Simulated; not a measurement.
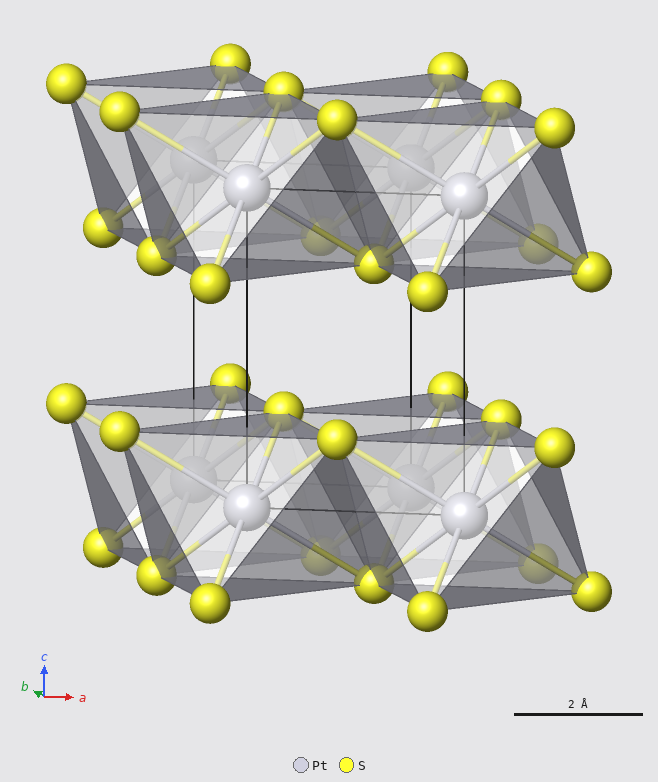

Fig. 1: The structure as given in the input (polyhedral view of the cell of the calculation, seen slightly off an axis; polyhedra are completed across the faces of the cell).

# Run report: PtS₂, geometry relaxation (part 1 of 2)

The run: geometry relaxation of PtS₂ (P-3m1, 3 atoms in the cell). Method and program: DFT PBE, scalar-relativistic, plane waves, PAW, no spin polarisation.

The structure derives from an entry of the Crystallography Open Database. It belongs to a series of runs on one base structure; here: structure reported for this formula (P-3m1, No. 164).

Input file
```yaml
crystal:
  lattice:
    - [3.5431994758, 0.0, 0.0]
    - [-1.7715997379, 3.0685007567, 0.0]
    - [0.0, 0.0, 5.0388]
  atoms:
    - { symbol: Pt, position: [0.0, 0.0, 0.0] }
    - { symbol: S, position: [0.3333333333, 0.6666666667, 0.25] }
    - { symbol: S, position: [0.6666666667, 0.3333333333, 0.75] }
basis:
  ecutwfc: 420
kpoints:
  mp_grid: { grid: [12, 12, 8] }
hamiltonian:
  xc: pbe
scf:
  occupations: { method: gaussian, width: 0.02 }
output:
  forces: true
  stress: true
  eigenvalues: true
relax:
  adjacent_minimum: "off"
  f_tol: 0.01
  max_steps: 80
  cell: { stress_tol: 0.05 }
```

Launched with:
```bash
dft run input.yaml --threads 1 --pin off --max-ram 2560MiB --backend cpu --events-out ev --progress --plain --runs-dir out
```

Log
```
Engine: dft, aarch64-unknown-linux-gnu
Pseudopotentials: kind: paw
Pseudopotential: Pt, paw, valence charge 18, recommended cutoff 420 eV (normal), Pt.paw
Pseudopotential: S, paw, valence charge 6, recommended cutoff 420 eV (normal), S.paw
Functional definition: PBE
  parameter kappa = 0.804
  parameter beta = 0.06672455060314922
  exchange = pbe_x(kappa = kappa, mu = beta*pi^2/3)
  correlation = pbe_c(beta = beta)
Crystal: 3 atoms, lattice volume = 54.783 Å³
Basis set: ecut = 420 eV, 1043 PW (Γ), exchange–correlation on 48×48×72 points (8 copies of the dense FFT grid, shifted against one another)
Bands: 19, of which v1, the nominal top of the filled ones, is band 15 counted from 1 (14 counted from 0)
Symmetry: 12 space group operations
Space group: P-3m1 (ITA 164), of the structure as read, at distance tolerance 3.8e-5 Å
k-points: 131 of 1152
Non-local potential: Pt, projectors of the file, l = 0: 3, l = 1: 2, l = 2: 2, l = 3: 1
Non-local potential: S, projectors of the file, l = 0: 2, l = 1: 2, l = 2: 2
PAW form: soft (Blöchl's): semilocal exchange-correlation on the pseudo side does not see the compensation charge
PAW one-centre angular grid: Pt, 590 points (default); XC on 64 Gauss nodes
PAW one-centre angular grid: S, 110 points (default); XC on 64 Gauss nodes
Initial density: superposition of atomic densities (neutral atoms: chi_scale 0, normalization atom), corrected by the library's trained network
Initial wavefunctions: pseudopotential atomic-orbital guess
Functional: x = pbe(κ = 0.804, μ = 0.2195149727645171), c = pbe(β = 0.06672455060314922)
SCF iter   1: F=—  HF=-14328.158967 eV  |F-HF|=—  |Δ(HF+E_count)|=         —  Δρ=3.11e-3  dr2=2.63e-3  ethr=1.77e-3  ⟨swp⟩=5.9  Hψ=12712  notcnv=0
preconditioner: auto → Resta (q_TF=auto, 2.468 Å⁻¹)  ε∞=7.1  [insulator: Δε(μ)=0.574 eV  Ē_g=9.540 eV  σ=0.020 eV  W_gap=1.00  n_scr=20 (ndim 8)  ℏωp=23.5 eV  f_vac=0.011  D(μ)=0.00/eV (n_scr^D=0)  ε∞_Penn≈7.1]
SCF iter   2: F=—  HF=-14328.159740 eV  |F-HF|=—  |Δ(HF+E_count)|=   7.73e-4  Δρ=1.54e-3  dr2=8.82e-4  ethr=8.76e-6  ⟨swp⟩=2.0  Hψ=5489  notcnv=0
SCF iter   3: F=—  HF=-14328.160004 eV  |F-HF|=—  |Δ(HF+E_count)|=   2.64e-4  Δρ=6.37e-4  dr2=2.13e-4  ethr=2.94e-6  ⟨swp⟩=2.1  Hψ=3927  notcnv=0
SCF iter   4: F=—  HF=-14328.160001 eV  |F-HF|=—  |Δ(HF+E_count)|=   3.92e-6  Δρ=1.42e-4  dr2=8.53e-6  ethr=7.11e-7  ⟨swp⟩=2.6  Hψ=4006  notcnv=0
SCF iter   5: F=—  HF=-14328.160077 eV  |F-HF|=—  |Δ(HF+E_count)|=   7.60e-5  Δρ=4.17e-5  dr2=1.29e-6  ethr=2.84e-8  ⟨swp⟩=2.0  Hψ=3613  notcnv=0
SCF iter   6: F=—  HF=-14328.160078 eV  |F-HF|=—  |Δ(HF+E_count)|=   1.23e-6  Δρ=1.29e-5  dr2=1.24e-7  ethr=4.29e-9  ⟨swp⟩=2.0  Hψ=3864  notcnv=0
SCF iter   7: F=-14328.160078 eV  HF=-14328.160078 eV  |F-HF|=4.79e-9  |Δ(HF+E_count)|=   8.98e-8  Δρ=2.24e-6  dr2=2.56e-9  ethr=3.33e-10  ⟨swp⟩=4.9  Hψ=9791  notcnv=0
SCF 1 converged in 7 iterations: F = -14328.160078 eV  dr2 = 2.56e-9
  greatest PAW one-centre occupation: 1.000 electrons in one spin orbital (limit 2), on the Pt atom at site 0 (counted from 0), in its partial waves of l = 0
relax step   1: F+E_penalty+E_count = -14328.16007790 eV  Δ(F+E_penalty+E_count) = +0.000e0 eV  max|allowed force component| = 3.275e-1 eV/Å  Δτ_max = 0.0000 Å  P = +2.376 GPa  Ω = 54.783 Å³  (7 SCF iters, dr2 threshold 1.00e-7 eV, accepted)
Crystal: 3 atoms, lattice volume = 61.467 Å³
Basis set: ecut = 420 eV, 1193 PW (Γ), exchange–correlation on 48×48×72 points (8 copies of the dense FFT grid, shifted against one another)
Initial density: handed on by an earlier stage of this run
Initial wavefunctions: those handed on with the density
iter 1 solved again at ethr=2.46e-4 eV; its pass at ethr=3.10e-3 eV (dr2=7.38e-2 eV) is discarded
SCF iter   1: F=—  HF=-14328.188386 eV  |F-HF|=—  |Δ(HF+E_count)|=         —  Δρ=1.57e-2  dr2=7.45e-2  ethr=2.46e-4  ⟨swp⟩=1.0  Hψ=16692  notcnv=0
preconditioner: auto → Resta (q_TF=auto, 2.421 Å⁻¹)  ε∞=6.6  [insulator: Δε(μ)=0.788 eV  Ē_g=9.388 eV  σ=0.020 eV  W_gap=1.00  n_scr=22 (ndim 8)  ℏωp=22.2 eV  f_vac=0.073  D(μ)=0.00/eV (n_scr^D=0)  ε∞_Penn≈6.6]
SCF iter   2: F=—  HF=-14328.178995 eV  |F-HF|=—  |Δ(HF+E_count)|=   9.39e-3  Δρ=8.01e-3  dr2=1.72e-2  ethr=2.46e-4  ⟨swp⟩=2.0  Hψ=3013  notcnv=0
SCF iter   3: F=—  HF=-14328.179075 eV  |F-HF|=—  |Δ(HF+E_count)|=   7.95e-5  Δρ=2.82e-3  dr2=5.23e-3  ethr=5.74e-5  ⟨swp⟩=2.8  Hψ=4632  notcnv=0
SCF iter   4: F=—  HF=-14328.178782 eV  |F-HF|=—  |Δ(HF+E_count)|=   2.93e-4  Δρ=6.18e-4  dr2=2.19e-4  ethr=1.74e-5  ⟨swp⟩=2.4  Hψ=3924  notcnv=0
SCF iter   5: F=—  HF=-14328.179098 eV  |F-HF|=—  |Δ(HF+E_count)|=   3.16e-4  Δρ=1.27e-4  dr2=1.94e-5  ethr=7.31e-7  ⟨swp⟩=2.0  Hψ=4065  notcnv=0
SCF iter   6: F=—  HF=-14328.179122 eV  |F-HF|=—  |Δ(HF+E_count)|=   2.32e-5  Δρ=2.86e-5  dr2=8.66e-7  ethr=6.48e-8  ⟨swp⟩=2.0  Hψ=3881  notcnv=0
SCF iter   7: F=-14328.179123 eV  HF=-14328.179123 eV  |F-HF|=9.23e-8  |Δ(HF+E_count)|=   1.05e-6  Δρ=7.70e-6  dr2=4.00e-8  ethr=1.00e-9  ⟨swp⟩=6.7  Hψ=11241  notcnv=0
SCF 2 converged in 7 iterations: F = -14328.179123 eV  dr2 = 4.00e-8
[... from here on the iterations of each SCF are left out, up to the last one ...]
relax step   2: F+E_penalty+E_count = -14328.17912270 eV  Δ(F+E_penalty+E_count) = -1.904e-2 eV  max|allowed force component| = 3.696e-1 eV/Å  Δτ_max = 0.1685 Å  P = -0.655 GPa  Ω = 61.467 Å³  energy of the carried Pulay correction = -1.189e-3 eV  (7 SCF iters, dr2 threshold 3.00e-7 eV, accepted)
Crystal: 3 atoms, lattice volume = 60.150 Å³
Basis set: ecut = 420 eV, 1145 PW (Γ), exchange–correlation on 48×48×72 points (8 copies of the dense FFT grid, shifted against one another)
preconditioner: auto → Resta (q_TF=auto, 2.430 Å⁻¹)  ε∞=6.7  [insulator: Δε(μ)=0.835 eV  Ē_g=9.405 eV  σ=0.020 eV  W_gap=1.00  n_scr=22 (ndim 8)  ℏωp=22.5 eV  f_vac=0.036  D(μ)=0.00/eV (n_scr^D=0)  ε∞_Penn≈6.7]
SCF 3 converged in 6 iterations: F = -14328.227228 eV  dr2 = 1.89e-7
relax step   3: F+E_penalty+E_count = -14328.22722824 eV  Δ(F+E_penalty+E_count) = -4.811e-2 eV  max|allowed force component| = 4.120e-3 eV/Å  Δτ_max = 0.0476 Å  P = -0.248 GPa  Ω = 60.150 Å³  energy of the carried Pulay correction = -9.652e-4 eV  (6 SCF iters, dr2 threshold 3.00e-7 eV, accepted)
Crystal: 3 atoms, lattice volume = 61.003 Å³
Basis set: ecut = 420 eV, 1141 PW (Γ), exchange–correlation on 48×48×72 points (8 copies of the dense FFT grid, shifted against one another)
preconditioner: auto → Resta (q_TF=auto, 2.424 Å⁻¹)  ε∞=6.6  [insulator: Δε(μ)=0.964 eV  Ē_g=9.436 eV  σ=0.020 eV  W_gap=1.00  n_scr=22 (ndim 8)  ℏωp=22.3 eV  f_vac=0.058  D(μ)=0.00/eV (n_scr^D=0)  ε∞_Penn≈6.6]
SCF 4 converged in 5 iterations: F = -14328.237159 eV  dr2 = 2.38e-7
relax step   4: F+E_penalty+E_count = -14328.23715890 eV  Δ(F+E_penalty+E_count) = -9.931e-3 eV  max|allowed force component| = 1.706e-2 eV/Å  Δτ_max = 0.0169 Å  P = +0.339 GPa  Ω = 61.003 Å³  energy of the carried Pulay correction = -1.111e-3 eV  (5 SCF iters, dr2 threshold 3.00e-7 eV, accepted)
Crystal: 3 atoms, lattice volume = 63.201 Å³
Basis set: ecut = 420 eV, 1225 PW (Γ), exchange–correlation on 48×48×72 points (8 copies of the dense FFT grid, shifted against one another)
preconditioner: auto → Resta (q_TF=auto, 2.410 Å⁻¹)  ε∞=6.4  [insulator: Δε(μ)=1.137 eV  Ē_g=9.444 eV  σ=0.020 eV  W_gap=1.00  n_scr=22 (ndim 8)  ℏωp=21.9 eV  f_vac=0.103  D(μ)=0.00/eV (n_scr^D=0)  ε∞_Penn≈6.4]
SCF 5 converged in 6 iterations: F = -14328.242938 eV  dr2 = 2.70e-8
relax step   5: F+E_penalty+E_count = -14328.24293841 eV  Δ(F+E_penalty+E_count) = -5.780e-3 eV  max|allowed force component| = 1.304e-2 eV/Å  Δτ_max = 0.0410 Å  P = +0.449 GPa  Ω = 63.201 Å³  energy of the carried Pulay correction = -1.475e-3 eV  (6 SCF iters, dr2 threshold 3.00e-7 eV, accepted)
Crystal: 3 atoms, lattice volume = 63.946 Å³
Basis set: ecut = 420 eV, 1237 PW (Γ), exchange–correlation on 48×48×72 points (8 copies of the dense FFT grid, shifted against one another)
preconditioner: auto → Resta (q_TF=auto, 2.405 Å⁻¹)  ε∞=6.4  [insulator: Δε(μ)=1.124 eV  Ē_g=9.371 eV  σ=0.020 eV  W_gap=1.00  n_scr=22 (ndim 8)  ℏωp=21.8 eV  f_vac=0.104  D(μ)=0.00/eV (n_scr^D=0)  ε∞_Penn≈6.4]
SCF 6 converged in 5 iterations: F = -14328.242475 eV  dr2 = 5.74e-8
relax step   6: F+E_penalty+E_count = -14328.24247506 eV  Δ(F+E_penalty+E_count) = +4.633e-4 eV  max|allowed force component| = 9.672e-2 eV/Å  Δτ_max = 0.0030 Å  P = -0.685 GPa  Ω = 63.946 Å³  energy of the carried Pulay correction = -1.596e-3 eV  (5 SCF iters, dr2 threshold 3.00e-7 eV, rejected (line search))
Crystal: 3 atoms, lattice volume = 63.631 Å³
preconditioner: auto → Resta (q_TF=auto, 2.407 Å⁻¹)  ε∞=6.4  [insulator: Δε(μ)=1.140 eV  Ē_g=9.407 eV  σ=0.020 eV  W_gap=1.00  n_scr=22 (ndim 8)  ℏωp=21.8 eV  f_vac=0.102  D(μ)=0.00/eV (n_scr^D=0)  ε∞_Penn≈6.4]
SCF 7 converged in 8 iterations: F = -14328.243436 eV  dr2 = 2.88e-12
relax step   7: F+E_penalty+E_count = -14328.24343561 eV  Δ(F+E_penalty+E_count) = -4.972e-4 eV  max|allowed force component| = 2.231e-3 eV/Å  Δτ_max = 0.0050 Å  P = -0.006 GPa  Ω = 63.631 Å³  energy of the carried Pulay correction = -1.545e-3 eV  (8 SCF iters, accepted)
Basis set: ecut = 420 eV, 1237 PW (Γ), exchange–correlation on 48×48×80 points (8 copies of the dense FFT grid, shifted against one another)
Initial wavefunctions: pseudopotential atomic-orbital guess (no wavefunctions were taken with the density)
preconditioner: auto → Resta (q_TF=auto, 2.407 Å⁻¹)  ε∞=6.4  [insulator: Δε(μ)=1.134 eV  Ē_g=9.408 eV  σ=0.020 eV  W_gap=1.00  n_scr=22 (ndim 8)  ℏωp=21.8 eV  f_vac=0.101  D(μ)=0.00/eV (n_scr^D=0)  ε∞_Penn≈6.4]
SCF 8 converged in 7 iterations: F = -14328.250244 eV  dr2 = 7.99e-12
relax step   8: F+E_penalty+E_count = -14328.25024389 eV  Δ(F+E_penalty+E_count) = -6.808e-3 eV  max|allowed force component| = 4.668e-3 eV/Å  Δτ_max = 0.0000 Å  P = +0.182 GPa  Ω = 63.631 Å³  stress off target by 4.60e-1 GPa  SCF on the basis re-selected at this cell (its energy is not comparable with the rows above)  (7 SCF iters)
basis re-selected at this cell: Δ(F+E_penalty+E_count) = -6.808e-3 eV, ΔP = +0.188 GPa vs the last step (what re-selecting the basis moved, of the pressure what is left beyond the Pulay correction that the steps carried, after the strain that the cell walked since its last selection, with what the two solves' SCF thresholds leave and, on support functions, any second-order correction that the steps lacked; it is no measure of the basis error at this ecutwfc). The dense FFT grid was sized anew with the basis: this SCF ran on 24×24×40 points, the steps before it on 24×24×36, so part of this shift can come from that change (see relax.cell in the input reference). This SCF's stress stands 4.60e-1 GPa from its target on what of the cell is left free (relax.cell.stress_tol is 5.00e-2 GPa) and its largest allowed force component is 4.67e-3 eV/Å (relax.f_tol is 1.00e-2 eV/Å): not within both, so this SCF does not close the relaxation
Crystal: 3 atoms, lattice volume = 64.843 Å³
Basis set: ecut = 420 eV, 1261 PW (Γ), exchange–correlation on 48×48×80 points (8 copies of the dense FFT grid, shifted against one another)
preconditioner: auto → Resta (q_TF=auto, 2.399 Å⁻¹)  ε∞=6.3  [insulator: Δε(μ)=1.205 eV  Ē_g=9.403 eV  σ=0.020 eV  W_gap=1.00  n_scr=22 (ndim 8)  ℏωp=21.6 eV  f_vac=0.127  D(μ)=0.00/eV (n_scr^D=0)  ε∞_Penn≈6.3]
SCF 9 converged in 5 iterations: F = -14328.253353 eV  dr2 = 2.07e-7
relax step   9: F+E_penalty+E_count = -14328.25335291 eV  Δ(F+E_penalty+E_count) = -3.109e-3 eV  max|allowed force component| = 2.883e-4 eV/Å  Δτ_max = 0.0200 Å  P = +0.126 GPa  Ω = 64.843 Å³  energy of the carried Pulay correction = -2.027e-4 eV  (5 SCF iters, dr2 threshold 3.00e-7 eV, accepted)
Crystal: 3 atoms, lattice volume = 66.756 Å³
Basis set: ecut = 420 eV, 1287 PW (Γ), exchange–correlation on 48×48×80 points (8 copies of the dense FFT grid, shifted against one another)
preconditioner: auto → Resta (q_TF=auto, 2.388 Å⁻¹)  ε∞=6.1  [insulator: Δε(μ)=1.311 eV  Ē_g=9.399 eV  σ=0.020 eV  W_gap=1.00  n_scr=22 (ndim 8)  ℏωp=21.3 eV  f_vac=0.162  D(μ)=0.00/eV (n_scr^D=0)  ε∞_Penn≈6.1]
SCF 10 converged in 6 iterations: F = -14328.256541 eV  dr2 = 3.23e-8
relax step  10: F+E_penalty+E_count = -14328.25654122 eV  Δ(F+E_penalty+E_count) = -3.188e-3 eV  max|allowed force component| = 1.885e-2 eV/Å  Δτ_max = 0.0313 Å  P = +0.200 GPa  Ω = 66.756 Å³  energy of the carried Pulay correction = -5.954e-4 eV  (6 SCF iters, dr2 threshold 3.00e-7 eV, accepted)
Crystal: 3 atoms, lattice volume = 68.131 Å³
Basis set: ecut = 420 eV, 1299 PW (Γ), exchange–correlation on 48×48×80 points (8 copies of the dense FFT grid, shifted against one another)
preconditioner: auto → Resta (q_TF=auto, 2.380 Å⁻¹)  ε∞=6.1  [insulator: Δε(μ)=1.363 eV  Ē_g=9.377 eV  σ=0.020 eV  W_gap=1.00  n_scr=22 (ndim 8)  ℏωp=21.1 eV  f_vac=0.175  D(μ)=0.00/eV (n_scr^D=0)  ε∞_Penn≈6.1]
SCF 11 converged in 6 iterations: F = -14328.257557 eV  dr2 = 1.33e-8
relax step  11: F+E_penalty+E_count = -14328.25755741 eV  Δ(F+E_penalty+E_count) = -1.016e-3 eV  max|allowed force component| = 4.806e-3 eV/Å  Δτ_max = 0.0188 Å  P = +0.017 GPa  Ω = 68.131 Å³  energy of the carried Pulay correction = -9.436e-4 eV  (6 SCF iters, dr2 threshold 2.49e-7 eV, accepted)
Crystal: 3 atoms, lattice volume = 69.409 Å³
preconditioner: auto → Resta (q_TF=auto, 2.372 Å⁻¹)  ε∞=6.0  [insulator: Δε(μ)=1.415 eV  Ē_g=9.372 eV  σ=0.020 eV  W_gap=1.00  n_scr=22 (ndim 8)  ℏωp=20.9 eV  f_vac=0.195  D(μ)=0.00/eV (n_scr^D=0)  ε∞_Penn≈6.0]
SCF 12 converged in 7 iterations: F = -14328.257529 eV  dr2 = 7.58e-10
relax step  12: F+E_penalty+E_count = -14328.25752933 eV  Δ(F+E_penalty+E_count) = +2.809e-5 eV  max|allowed force component| = 1.313e-2 eV/Å  Δτ_max = 0.0195 Å  P = +0.067 GPa  Ω = 69.409 Å³  energy of the carried Pulay correction = -1.322e-3 eV  (7 SCF iters, dr2 threshold 1.32e-8 eV, accepted)
Crystal: 3 atoms, lattice volume = 69.329 Å³
preconditioner: auto → Resta (q_TF=auto, 2.373 Å⁻¹)  ε∞=6.0  [insulator: Δε(μ)=1.413 eV  Ē_g=9.363 eV  σ=0.020 eV  W_gap=1.00  n_scr=22 (ndim 8)  ℏωp=20.9 eV  f_vac=0.190  D(μ)=0.00/eV (n_scr^D=0)  ε∞_Penn≈6.0]
SCF 13 converged in 5 iterations: F = -14328.257575 eV  dr2 = 4.31e-9
relax step  13: F+E_penalty+E_count = -14328.25757491 eV  Δ(F+E_penalty+E_count) = -4.558e-5 eV  max|allowed force component| = 5.968e-4 eV/Å  Δτ_max = 0.0020 Å  P = -0.001 GPa  Ω = 69.329 Å³  energy of the carried Pulay correction = -1.297e-3 eV  (5 SCF iters, dr2 threshold 1.29e-8 eV, accepted)
Basis set: ecut = 420 eV, 1299 PW (Γ), exchange–correlation on 48×48×90 points (8 copies of the dense FFT grid, shifted against one another)
preconditioner: auto → Resta (q_TF=auto, 2.373 Å⁻¹)  ε∞=6.0  [insulator: Δε(μ)=1.413 eV  Ē_g=9.363 eV  σ=0.020 eV  W_gap=1.00  n_scr=22 (ndim 8)  ℏωp=20.9 eV  f_vac=0.191  D(μ)=0.00/eV (n_scr^D=0)  ε∞_Penn≈6.0]
SCF 14 converged in 6 iterations: F = -14328.259388 eV  dr2 = 1.13e-11
relax step  14: F+E_penalty+E_count = -14328.25938777 eV  Δ(F+E_penalty+E_count) = -1.813e-3 eV  max|allowed force component| = 1.912e-4 eV/Å  Δτ_max = 0.0000 Å  P = +0.010 GPa  Ω = 69.329 Å³  stress off target by 7.67e-2 GPa  SCF on the basis re-selected at this cell (its energy is not comparable with the rows above)  (6 SCF iters)
basis re-selected at this cell: Δ(F+E_penalty+E_count) = -1.813e-3 eV, ΔP = +0.011 GPa vs the last step (what re-selecting the basis moved, of the pressure what is left beyond the Pulay correction that the steps carried, after the strain that the cell walked since its last selection, with what the two solves' SCF thresholds leave and, on support functions, any second-order correction that the steps lacked; it is no measure of the basis error at this ecutwfc). The dense FFT grid was sized anew with the basis: this SCF ran on 24×24×45 points, the steps before it on 24×24×40, so part of this shift can come from that change (see relax.cell in the input reference). This SCF's stress stands 7.67e-2 GPa from its target on what of the cell is left free (relax.cell.stress_tol is 5.00e-2 GPa) and its largest allowed force component is 1.91e-4 eV/Å (relax.f_tol is 1.00e-2 eV/Å): not within both, so this SCF does not close the relaxation
Crystal: 3 atoms, lattice volume = 70.154 Å³
Basis set: ecut = 420 eV, 1323 PW (Γ), exchange–correlation on 48×48×90 points (8 copies of the dense FFT grid, shifted against one another)
preconditioner: auto → Resta (q_TF=auto, 2.368 Å⁻¹)  ε∞=5.9  [insulator: Δε(μ)=1.443 eV  Ē_g=9.361 eV  σ=0.020 eV  W_gap=1.00  n_scr=22 (ndim 8)  ℏωp=20.8 eV  f_vac=0.202  D(μ)=0.00/eV (n_scr^D=0)  ε∞_Penn≈5.9]
SCF 15 converged in 6 iterations: F = -14328.259614 eV  dr2 = 5.51e-9
relax step  15: F+E_penalty+E_count = -14328.25961399 eV  Δ(F+E_penalty+E_count) = -2.262e-4 eV  max|allowed force component| = 1.813e-3 eV/Å  Δτ_max = 0.0115 Å  P = +0.023 GPa  Ω = 70.154 Å³  energy of the carried Pulay correction = -1.225e-4 eV  (6 SCF iters, dr2 threshold 1.47e-8 eV, accepted)
```

Timing: the PBE cell relaxation behind this (3 atoms in its input) took 2.4 min (wall time) on one thread of Arm Neoverse V2, with a peak memory of 0.43 GiB. The host was shared, so the time is rough. The program was a development build.
